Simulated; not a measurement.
# Molecular dynamics, with input and output: AlHBr2O

- system: AlHBr2O
- method: RKS BLYP-d3bj/def2-SVP

The geometry comes from this level: PBE0-D4/def2-TZVP. Figures and captions count atoms from 1; the log counts them from 0 in places.

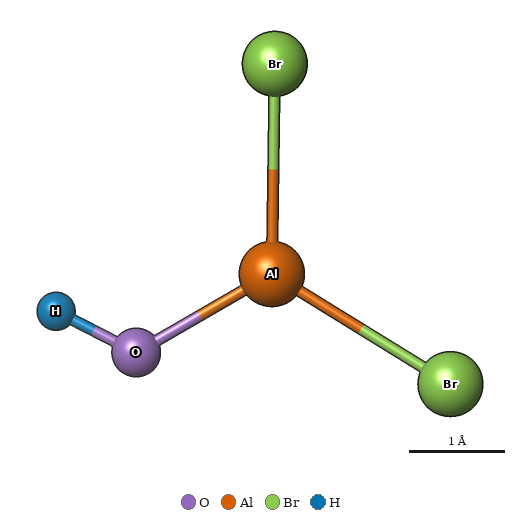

*The structure as given in the input (ball-and-stick view, seen on its broad side). Sticks mark near contacts.*

Bond lengths as drawn: Al–Br 2.23 to 2.24 Å, Al–O 1.68 Å and H–O 0.96 Å.

## The input
```yaml
crystal:
  periodic: [false, false, false]
  atoms:
    - {symbol: O, position_ang: [-0.126732, 1.346550, -0.094311]}
    - {symbol: Al, position_ang: [-0.117502, -0.331903, -0.093357]}
    - {symbol: Br, position_ang: [1.396180, -1.484045, 1.088017]}
    - {symbol: Br, position_ang: [-1.655066, -1.399590, -1.301426]}
    - {symbol: H, position_ang: [0.503109, 1.868987, 0.401077]}
basis:
  gaussian: {orbitals: def2-SVP}
hamiltonian: {xc: {name: BLYP}, dispersion: d3bj}
md: {timestep: 1 fs, n_steps: 20, ensemble: nvt_nose_hoover, temperature: 1000, initial_velocities: maxwell_boltzmann, seed: 495}
```

Run on 4 threads of Arm Neoverse V2, 23 GiB of memory available, shared host.

Command:
```bash
dft run in.yaml --threads 4 --pin off --events-out ev --progress --plain --max-ram 10444MiB
```

## Output
```
Functional definition: BLYP
  name "BLYP"
  cite "Becke, Phys. Rev. A 38, 3098 (1988) doi:10.1103/PhysRevA.38.3098"
  cite "Lee, Yang & Parr, Phys. Rev. B 37, 785 (1988) doi:10.1103/PhysRevB.37.785"
  parameter beta = 0.0042
  parameter a = 0.04918
  parameter b = 0.132
  parameter c = 0.2533
  parameter d = 0.349
  exchange = b88_x(beta = beta)
  correlation = lyp_c(a = a, b = b, c = c, d = d)
1084 factors; their error is unknown
mean field evaluation 1: about -148731.3058 eV, gradient 6.3e1 eV
mean field evaluation 2: about -148648.5783 eV, gradient 1.8e2 eV
mean field evaluation 4: about -148737.9679 eV, gradient 1.4e1 eV
mean field evaluation 8: about -148738.4367 eV, gradient 6.4e-2 eV
mean field evaluation 16: about -148738.3132 eV, gradient 4.2e-5 eV
mean field -148738.31315535 eV, -5466.0321900093 hartree, gradient 4.2e-5 eV, S^2 0.000000; 0 other end points of the search recorded, 0 dependent functions left out
the calculation of the forces begins
reference -148738.31347616 eV, -5466.0322017990 hartree; 46, 46 occupied and 55, 55 virtual orbitals, 1084 factors
md step     0: t =     0.00 fs  T =  1000.0 K  F+E_penalty+E_count = -148738.60731419 eV  E_kin = 0.387780 eV  conserved = -148738.21953419 eV  (27 SCF iters)
these checks for a lower state are left out or cut short: starts, cluster_reference, orbital_swaps, neighbouring_geometries, increment
1084 factors; their error is unknown
mean field -148738.31755696 eV, -5466.0323517654 hartree, gradient 7.7e-5 eV, S^2 0.000000; 0 other end points of the search recorded, 0 dependent functions left out
[... from here on the field's lines of each further geometry are left out, up to the last ...]
md step     1: t =     1.00 fs  T =  1008.6 K  F+E_penalty+E_count = -148738.61153745 eV  E_kin = 0.391106 eV  conserved = -148738.22043109 eV  (25 SCF iters, 3 dispersion substeps)
md step     2: t =     2.00 fs  T =   996.9 K  F+E_penalty+E_count = -148738.60686915 eV  E_kin = 0.386561 eV  conserved = -148738.22030756 eV  (26 SCF iters, 3 dispersion substeps)
md step     3: t =     3.00 fs  T =   969.4 K  F+E_penalty+E_count = -148738.59544467 eV  E_kin = 0.375926 eV  conserved = -148738.21951739 eV  (25 SCF iters, 3 dispersion substeps)
md step     4: t =     4.00 fs  T =   953.4 K  F+E_penalty+E_count = -148738.58902889 eV  E_kin = 0.369710 eV  conserved = -148738.21932036 eV  (26 SCF iters, 3 dispersion substeps)
md step     5: t =     5.00 fs  T =   955.7 K  F+E_penalty+E_count = -148738.59058107 eV  E_kin = 0.370587 eV  conserved = -148738.22000059 eV  (25 SCF iters, 3 dispersion substeps)
md step     6: t =     6.00 fs  T =   952.5 K  F+E_penalty+E_count = -148738.58989503 eV  E_kin = 0.369350 eV  conserved = -148738.22056022 eV  (26 SCF iters, 3 dispersion substeps)
md step     7: t =     7.00 fs  T =   925.2 K  F+E_penalty+E_count = -148738.57870755 eV  E_kin = 0.358787 eV  conserved = -148738.21994830 eV  (25 SCF iters, 3 dispersion substeps)
md step     8: t =     8.00 fs  T =   892.0 K  F+E_penalty+E_count = -148738.56504143 eV  E_kin = 0.345890 eV  conserved = -148738.21919579 eV  (25 SCF iters, 3 dispersion substeps)
md step     9: t =     9.00 fs  T =   874.0 K  F+E_penalty+E_count = -148738.55866610 eV  E_kin = 0.338920 eV  conserved = -148738.21981476 eV  (24 SCF iters, 3 dispersion substeps)
md step    10: t =    10.00 fs  T =   854.2 K  F+E_penalty+E_count = -148738.55163219 eV  E_kin = 0.331230 eV  conserved = -148738.22050254 eV  (25 SCF iters, 3 dispersion substeps)
md step    11: t =    11.00 fs  T =   812.1 K  F+E_penalty+E_count = -148738.53481855 eV  E_kin = 0.314920 eV  conserved = -148738.22003916 eV  (25 SCF iters, 3 dispersion substeps)
md step    12: t =    12.00 fs  T =   762.8 K  F+E_penalty+E_count = -148738.51491953 eV  E_kin = 0.295781 eV  conserved = -148738.21932834 eV  (24 SCF iters, 3 dispersion substeps)
md step    13: t =    13.00 fs  T =   730.6 K  F+E_penalty+E_count = -148738.50247168 eV  E_kin = 0.283306 eV  conserved = -148738.21941673 eV  (26 SCF iters, 3 dispersion substeps)
md step    14: t =    14.00 fs  T =   712.6 K  F+E_penalty+E_count = -148738.49616967 eV  E_kin = 0.276331 eV  conserved = -148738.22016384 eV  (25 SCF iters, 3 dispersion substeps)
md step    15: t =    15.00 fs  T =   683.5 K  F+E_penalty+E_count = -148738.48504005 eV  E_kin = 0.265047 eV  conserved = -148738.22040519 eV  (25 SCF iters, 3 dispersion substeps)
md step    16: t =    16.00 fs  T =   636.1 K  F+E_penalty+E_count = -148738.46570928 eV  E_kin = 0.246659 eV  conserved = -148738.21956079 eV  (25 SCF iters, 3 dispersion substeps)
md step    17: t =    17.00 fs  T =   596.1 K  F+E_penalty+E_count = -148738.44965543 eV  E_kin = 0.231150 eV  conserved = -148738.21912538 eV  (25 SCF iters, 3 dispersion substeps)
md step    18: t =    18.00 fs  T =   576.4 K  F+E_penalty+E_count = -148738.44270886 eV  E_kin = 0.223522 eV  conserved = -148738.21992945 eV  (25 SCF iters, 3 dispersion substeps)
md step    19: t =    19.00 fs  T =   553.8 K  F+E_penalty+E_count = -148738.43421378 eV  E_kin = 0.214751 eV  conserved = -148738.22034259 eV  (26 SCF iters, 3 dispersion substeps)
the calculation of the forces begins
reference -148738.12827856 eV, -5466.0253959129 hartree; 46, 46 occupied and 55, 55 virtual orbitals, 1084 factors
1084 factors; their error is unknown
mean field evaluation 128: about -148738.1279 eV, gradient 5.5e-2 eV
mean field -148738.12795290 eV, -5466.0253839448 hartree, gradient 7.7e-5 eV, S^2 0.000000; 1 other end points of the search recorded, 0 dependent functions left out
the calculation of the forces begins
reference -148738.12827856 eV, -5466.0253959129 hartree; 46, 46 occupied and 55, 55 virtual orbitals, 1084 factors
md step    20: t =    20.00 fs  T =   514.6 K  F+E_penalty+E_count = -148738.41825633 eV  E_kin = 0.199545 eV  conserved = -148738.21973980 eV  (27 SCF iters, 3 dispersion substeps)
```

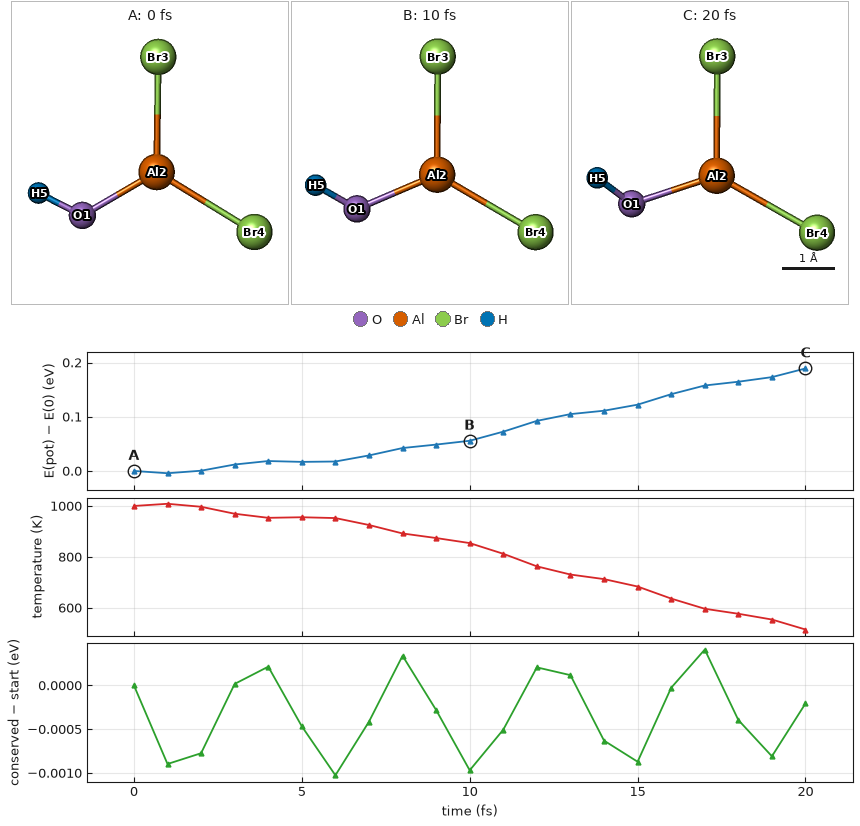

*Frames of the molecular dynamics (ball-and-stick, seen on its broad side) above the curves, on which the letters mark them.*

The trajectory kept here has 21 frames over 20 fs. The temperature starts at 1000 K, ranges from 515 to 1009 K and averages 676 K over the second half. The potential energy ends 0.189 eV above its first value. The conserved quantity stays within 0.0014 eV. After an unweighted best fit of the last frame on the first, the root-mean-square displacement is 0.22 Å.

```
Total energy: -148738.41858199 eV, -5466.0360643671 hartree
Atom 0 at     0.123277     1.420561     0.034557 Å, force    -0.577494    -0.575036     0.362103 eV/Å
Atom 1 at    -0.188184    -0.298989    -0.122749 Å, force     1.130536     0.597247     0.675968 eV/Å
Atom 2 at     1.406624    -1.460819     1.092838 Å, force    -0.376524    -0.015413    -0.201547 eV/Å
Atom 3 at    -1.690204    -1.446522    -1.329072 Å, force    -0.116033     0.161616    -0.103206 eV/Å
Atom 4 at     0.384460     1.692465     0.951783 Å, force    -0.060485    -0.168414    -0.733318 eV/Å
Dipole moment:    -0.125011     0.143955     0.142039 e Å
```

## Trajectory as extended XYZ (Å, eV, eV/Å), 21 frames, from step=0 to step=20
```
5
Properties=species:S:1:pos:R:3:forces:R:3 step=0 time_fs=0.0 energy=-148738.60731 temperature=1000.0
O    -0.1267    1.3465   -0.0943   -0.5111   0.3935  -0.3990
Al   -0.1175   -0.3319   -0.0934    0.0068  -0.4936   0.0037
Br    1.3962   -1.4840    1.0880    0.2968  -0.2312   0.2316
Br   -1.6551   -1.3996   -1.3014   -0.2976  -0.1748  -0.2338
H     0.5031    1.8690    0.4011    0.5050   0.5060   0.3974
5
Properties=species:S:1:pos:R:3:forces:R:3 step=1 time_fs=1.0 energy=-148738.61154 temperature=1008.6
O    -0.1132    1.3471   -0.0880   -0.1768   0.7744  -0.1197
Al   -0.1232   -0.3295   -0.0963    0.1180  -0.5692   0.0820
Br    1.3968   -1.4828    1.0883    0.2365  -0.2038   0.1896
Br   -1.6564   -1.4018   -1.3025   -0.3123  -0.1688  -0.2484
H     0.5025    1.8698    0.4446    0.1346   0.1674   0.0964
5
Properties=species:S:1:pos:R:3:forces:R:3 step=2 time_fs=2.0 energy=-148738.60687 temperature=996.9
O    -0.0997    1.3481   -0.0817    0.2057   1.1920   0.2618
Al   -0.1289   -0.3273   -0.0993    0.2275  -0.6167   0.1613
Br    1.3974   -1.4815    1.0885    0.1787  -0.1791   0.1495
Br   -1.6578   -1.4040   -1.3035   -0.3273  -0.1637  -0.2631
H     0.5031    1.8722    0.4889   -0.2847  -0.2326  -0.3096
5
Properties=species:S:1:pos:R:3:forces:R:3 step=3 time_fs=3.0 energy=-148738.59545 temperature=969.4
O    -0.0862    1.3499   -0.0753    0.4281   1.4405   0.5464
Al   -0.1344   -0.3253   -0.1022    0.3314  -0.6259   0.2377
Br    1.3980   -1.4803    1.0888    0.1232  -0.1560   0.1113
Br   -1.6592   -1.4063   -1.3047   -0.3417  -0.1589  -0.2772
H     0.5011    1.8725    0.5304   -0.5410  -0.4996  -0.6181
5
Properties=species:S:1:pos:R:3:forces:R:3 step=4 time_fs=4.0 energy=-148738.58903 temperature=953.4
O    -0.0723    1.3525   -0.0686    0.4137   1.4266   0.6117
Al   -0.1399   -0.3236   -0.1050    0.4279  -0.5912   0.3083
Br    1.3986   -1.4791    1.0891    0.0698  -0.1339   0.0746
Br   -1.6607   -1.4085   -1.3058   -0.3547  -0.1541  -0.2901
H     0.4938    1.8679    0.5659   -0.5567  -0.5473  -0.7045
5
Properties=species:S:1:pos:R:3:forces:R:3 step=5 time_fs=5.0 energy=-148738.59058 temperature=955.7
O    -0.0583    1.3560   -0.0615    0.1731   1.1475   0.4103
Al   -0.1452   -0.3220   -0.1077    0.5179  -0.5147   0.3721
Br    1.3993   -1.4779    1.0894    0.0185  -0.1126   0.0396
Br   -1.6622   -1.4108   -1.3070   -0.3660  -0.1487  -0.3013
H     0.4812    1.8581    0.5947   -0.3436  -0.3715  -0.5207
5
Properties=species:S:1:pos:R:3:forces:R:3 step=6 time_fs=6.0 energy=-148738.58990 temperature=952.5
O    -0.0441    1.3602   -0.0541   -0.2184   0.6780  -0.0254
Al   -0.1503   -0.3207   -0.1103    0.6036  -0.4065   0.4302
Br    1.3999   -1.4767    1.0897   -0.0303  -0.0926   0.0065
Br   -1.6638   -1.4131   -1.3082   -0.3752  -0.1426  -0.3107
H     0.4654    1.8447    0.6185    0.0203  -0.0364  -0.1006
5
Properties=species:S:1:pos:R:3:forces:R:3 step=7 time_fs=7.0 energy=-148738.57871 temperature=925.2
O    -0.0300    1.3647   -0.0468   -0.6046   0.1864  -0.5279
Al   -0.1552   -0.3195   -0.1127    0.6871  -0.2820   0.4855
Br    1.4005   -1.4756    1.0900   -0.0762  -0.0746  -0.0243
Br   -1.6654   -1.4154   -1.3094   -0.3823  -0.1357  -0.3182
H     0.4497    1.8310    0.6413    0.3759   0.3059   0.3850
5
Properties=species:S:1:pos:R:3:forces:R:3 step=8 time_fs=8.0 energy=-148738.56504 temperature=892.0
O    -0.0163    1.3694   -0.0398   -0.7893  -0.1070  -0.8022
Al   -0.1599   -0.3184   -0.1149    0.7693  -0.1564   0.5406
Br    1.4012   -1.4744    1.0903   -0.1182  -0.0598  -0.0522
Br   -1.6670   -1.4178   -1.3107   -0.3874  -0.1282  -0.3240
H     0.4376    1.8202    0.6678    0.5255   0.4514   0.6378
5
Properties=species:S:1:pos:R:3:forces:R:3 step=9 time_fs=9.0 energy=-148738.55867 temperature=874.0
O    -0.0031    1.3741   -0.0333   -0.6933  -0.0978  -0.6461
Al   -0.1642   -0.3173   -0.1169    0.8490  -0.0387   0.5964
Br    1.4018   -1.4733    1.0906   -0.1561  -0.0486  -0.0769
Br   -1.6687   -1.4201   -1.3121   -0.3901  -0.1199  -0.3277
H     0.4306    1.8137    0.7004    0.3904   0.3050   0.4544
5
Properties=species:S:1:pos:R:3:forces:R:3 step=10 time_fs=10.0 energy=-148738.55163 temperature=854.2
O     0.0097    1.3786   -0.0271   -0.4397   0.0980  -0.1715
Al   -0.1683   -0.3163   -0.1188    0.9236   0.0703   0.6509
Br    1.4024   -1.4721    1.0909   -0.1900  -0.0404  -0.0987
Br   -1.6705   -1.4225   -1.3134   -0.3896  -0.1102  -0.3287
H     0.4272    1.8102    0.7374    0.0957  -0.0177  -0.0519
5
Properties=species:S:1:pos:R:3:forces:R:3 step=11 time_fs=11.0 energy=-148738.53482 temperature=812.1
O     0.0222    1.3833   -0.0211   -0.2163   0.2748   0.3229
Al   -0.1721   -0.3152   -0.1204    0.9906   0.1745   0.6998
Br    1.4030   -1.4710    1.0912   -0.2207  -0.0341  -0.1182
Br   -1.6723   -1.4249   -1.3148   -0.3851  -0.0982  -0.3261
H     0.4249    1.8064    0.7739   -0.1684  -0.3171  -0.5784
5
Properties=species:S:1:pos:R:3:forces:R:3 step=12 time_fs=12.0 energy=-148738.51492 temperature=762.8
O     0.0346    1.3881   -0.0148   -0.1312   0.3006   0.6023
Al   -0.1755   -0.3141   -0.1217    1.0482   0.2776   0.7387
Br    1.4035   -1.4698    1.0914   -0.2489  -0.0284  -0.1358
Br   -1.6741   -1.4273   -1.3163   -0.3757  -0.0830  -0.3191
H     0.4208    1.7997    0.8048   -0.2924  -0.4668  -0.8862
5
Properties=species:S:1:pos:R:3:forces:R:3 step=13 time_fs=13.0 energy=-148738.50247 temperature=730.6
O     0.0469    1.3930   -0.0082   -0.2058   0.1401   0.5628
Al   -0.1785   -0.3128   -0.1228    1.0955   0.3793   0.7646
Br    1.4040   -1.4687    1.0917   -0.2748  -0.0226  -0.1518
Br   -1.6760   -1.4297   -1.3178   -0.3607  -0.0640  -0.3072
H     0.4140    1.7884    0.8273   -0.2543  -0.4328  -0.8683
5
Properties=species:S:1:pos:R:3:forces:R:3 step=14 time_fs=14.0 energy=-148738.49617 temperature=712.6
O     0.0591    1.3981   -0.0013   -0.4135  -0.1780   0.1964
Al   -0.1811   -0.3115   -0.1236    1.1325   0.4750   0.7766
Br    1.4045   -1.4676    1.0919   -0.2986  -0.0168  -0.1661
Br   -1.6779   -1.4321   -1.3193   -0.3401  -0.0412  -0.2903
H     0.4048    1.7731    0.8414   -0.0802  -0.2391  -0.5165
5
Properties=species:S:1:pos:R:3:forces:R:3 step=15 time_fs=15.0 energy=-148738.48504 temperature=683.5
O     0.0711    1.4030    0.0058   -0.6879  -0.5699  -0.3946
Al   -0.1833   -0.3099   -0.1242    1.1591   0.5566   0.7763
Br    1.4050   -1.4664    1.0921   -0.3201  -0.0114  -0.1785
Br   -1.6799   -1.4345   -1.3209   -0.3140  -0.0145  -0.2686
H     0.3948    1.7554    0.8506    0.1629   0.0392   0.0654
5
Properties=species:S:1:pos:R:3:forces:R:3 step=16 time_fs=16.0 energy=-148738.46571 temperature=636.1
O     0.0826    1.4077    0.0126   -0.9164  -0.8952  -0.9457
Al   -0.1851   -0.3082   -0.1244    1.1751   0.6156   0.7669
Br    1.4054   -1.4653    1.0923   -0.3385  -0.0074  -0.1885
Br   -1.6819   -1.4369   -1.3224   -0.2829   0.0154  -0.2426
H     0.3863    1.7381    0.8605    0.3626   0.2715   0.6099
5
Properties=species:S:1:pos:R:3:forces:R:3 step=17 time_fs=17.0 energy=-148738.44966 temperature=596.1
O     0.0936    1.4117    0.0188   -0.9874  -1.0183  -1.1154
Al   -0.1865   -0.3062   -0.1244    1.1803   0.6469   0.7517
Br    1.4058   -1.4642    1.0925   -0.3532  -0.0059  -0.1956
Br   -1.6839   -1.4393   -1.3241   -0.2473   0.0480  -0.2129
H     0.3814    1.7234    0.8761    0.4077   0.3292   0.7722
5
Properties=species:S:1:pos:R:3:forces:R:3 step=18 time_fs=18.0 energy=-148738.44271 temperature=576.4
O     0.1040    1.4152    0.0244   -0.8877  -0.9246  -0.7813
Al   -0.1875   -0.3041   -0.1241    1.1744   0.6508   0.7324
Br    1.4061   -1.4631    1.0926   -0.3641  -0.0072  -0.1999
Br   -1.6860   -1.4417   -1.3257   -0.2076   0.0831  -0.1797
H     0.3803    1.7119    0.8992    0.2851   0.1980   0.4284
5
Properties=species:S:1:pos:R:3:forces:R:3 step=19 time_fs=19.0 energy=-148738.43421 temperature=553.8
O     0.1138    1.4181    0.0295   -0.7148  -0.7328  -0.1750
Al   -0.1880   -0.3016   -0.1236    1.1576   0.6321   0.7080
Br    1.4064   -1.4619    1.0927   -0.3717  -0.0108  -0.2016
Br   -1.6881   -1.4441   -1.3274   -0.1639   0.1209  -0.1432
H     0.3819    1.7022    0.9264    0.0927  -0.0094  -0.1882
5
Properties=species:S:1:pos:R:3:forces:R:3 step=20 time_fs=20.0 energy=-148738.41826 temperature=514.6
O     0.1233    1.4206    0.0346   -0.5775  -0.5750   0.3621
Al   -0.1882   -0.2990   -0.1227    1.1305   0.5972   0.6760
Br    1.4066   -1.4608    1.0928   -0.3765  -0.0154  -0.2015
Br   -1.6902   -1.4465   -1.3291   -0.1160   0.1616  -0.1032
H     0.3845    1.6925    0.9518   -0.0605  -0.1684  -0.7333
```

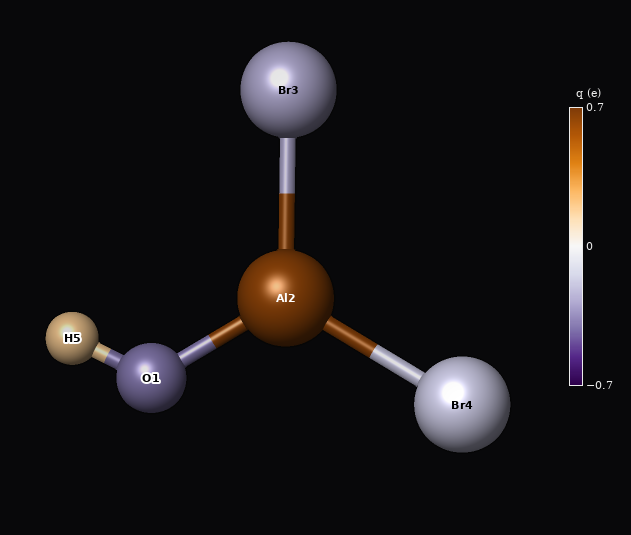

*Mulliken charges, as the colour of each atom (ball-and-stick view, seen on its broad side; atoms are numbered from 1 in the order of the input).*

By element: O −0.40, Al +0.66, Br −0.27 to −0.20 and H +0.20 e.

## Key numbers

- outcome: finished
- mean temperature over the second half: 676 K
- trajectory: 20 steps, 20 fs
- ensemble: nvt_nose_hoover
- temperature in the input: 1000 K
- time step: 1 fs
- potential energy (last step): −148738.4186 eV
- mean-field energy (last step): −148738.1283 eV
- dispersion energy (last step): −0.2903 eV
- SCF solution under orbital rotations (last step): stable
- largest force (length of the vector) (last step): 1.446 eV/Å
- dipole moment (last step): 1.14 D
- wall time: 18 s (CPU time 67 s)
- peak memory: 0.38 GiB

## Remarks

So short a trajectory is not equilibrated. The mean temperature stays far from the 1000 K of the thermostat over the second half: the run isn't equilibrated.
